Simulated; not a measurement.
Run report: NiPt, single-point calculation (part 1 of 3)

NiPt (P4/mmm, 4 atoms in the cell), computed with DFT, LDA, all-electron LAPW, scalar-relativistic, spin-polarised.

The structure derives from a Materials Project entry. It belongs to a series of runs on one base structure; here: moments start +-++, LAPW. Figures and captions count atoms from 1; the log counts them from 0 in places.

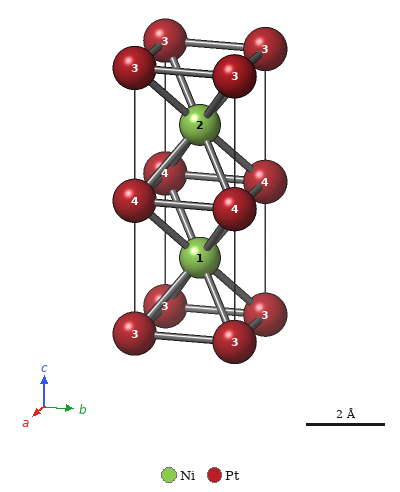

Figure 1. The structure as given in the input (ball-and-stick view of the cell of the calculation, seen slightly off an axis; atoms are numbered from 1 in the order of the input). Near neighbours in the crystal (not all of them lie inside the picture): Ni has 4 Ni at 2.71 Å and 8 Pt at 2.62 Å; Pt has 8 Ni at 2.62 Å and 4 Pt at 2.71 Å.

Input file
```yaml
crystal:
  lattice:
    - [2.7099397941, 0.0, 0.0]
    - [0.0, 2.7099397941, 0.0]
    - [0.0, 0.0, 7.15664]
  atoms:
    - { symbol: Ni, position: [0.5, 0.5, 0.25], spin: 0.5 }
    - { symbol: Ni, position: [0.5, 0.5, 0.75], spin: -0.5 }
    - { symbol: Pt, position: [0.0, 0.0, 0.0], spin: 0.2 }
    - { symbol: Pt, position: [0.0, 0.0, 0.5], spin: 0.2 }
magnetization:
  spin_polarized: true
kpoints:
  mp_grid: { grid: [10, 10, 4] }
scf:
  occupations: { method: fermi_dirac, width: 0.1 }
  lower_state_search: "off"
hamiltonian:
  xc: lda
  pseudopotentials: { kind: all_electron, lapw: { basis_error: 0.001 } }
output:
  forces: true
  stress: true
  eigenvalues: true
  populations: true
```

Run as:
```bash
dft run input.yaml --threads 2 --pin off --max-ram 6144MiB --backend cpu --events-out ev --progress --plain --runs-dir out
```

What the program printed
```
Ni: projections on atomic orbitals take those of the free atom 1s2 2s2 2p6 3s2 3p6 3d8 4s2, of charge +0.00 (hamiltonian.pseudopotentials.projection_atoms)
Pt: projections on atomic orbitals take those of the free atom 1s2 2s2 2p6 3s2 3p6 3d10 4s2 4p6 4d10 4f14 5s2 5p6 5d9 6s1, of charge +0.00 (hamiltonian.pseudopotentials.projection_atoms)
LAPW: plane waves up to 8.744 Å⁻¹, error target 1.0e-3 eV per atom; small_component_spin mean_spin; Ni in spheres of 1.279 Å, 18 of its electrons in bands, Dirac shells []; Pt in spheres of 1.343 Å, 42 of its electrons in bands, Dirac shells [] (how accurate: hamiltonian.pseudopotentials.lapw.basis_error, Limitations)
Engine: dft, x86_64-unknown-linux-gnu
Pseudopotentials: kind: all_electron
Pseudopotential: Ni, LAPW, valence charge 18, lapw/all_electron/scalar/gaussian/Ni, Koelling and Harmon's equation, gaussian nucleus
Pseudopotential: Pt, LAPW, valence charge 42, lapw/all_electron/scalar/gaussian/Pt, Koelling and Harmon's equation, gaussian nucleus
Functional definition: SPW92
  exchange = slater_x
  correlation = pw_c
Crystal: 4 atoms, lattice volume = 52.557 Å³
Basis set: ecut = 291.2713294957834 eV, 607 PW (Γ), exchange–correlation at level 2
Bands: 73, of which v1, the nominal top of the filled ones, is band 60 counted from 1 (59 counted from 0)
Symmetry: 16 space group operations
Space group: P4/mmm (ITA 123), of the structure as read, at distance tolerance 3.7e-5 Å
Magnetic group: BNS 123.339 (UNI 999), of the structure as read, at distance tolerance 3.7e-5 Å
k-points: 63 of 400
Non-local potential: Ni, projectors of the file, none
Non-local potential: Pt, projectors of the file, none
Initial density: superposition of atomic densities (chi_scale 0.1, normalization cell)
Starting moments: Σ|m| = 1.4 μB on 4 of 4 sites
Initial wavefunctions: plane waves of lowest kinetic energy (no species holds an atomic orbital)
Functional: x = slater, c = lda
iter 1 solved again at ethr=1.38e-2 eV; its pass at ethr=1.00e-1 eV (dr2=1.66e1 eV) is discarded
```

Cost: the run behind this (4 atoms in its input) took 3.7 min on 2 threads of AMD EPYC 7B13 (Zen 3), with a peak memory of 1.4 GiB. The host was shared with other jobs. The program was a development build.
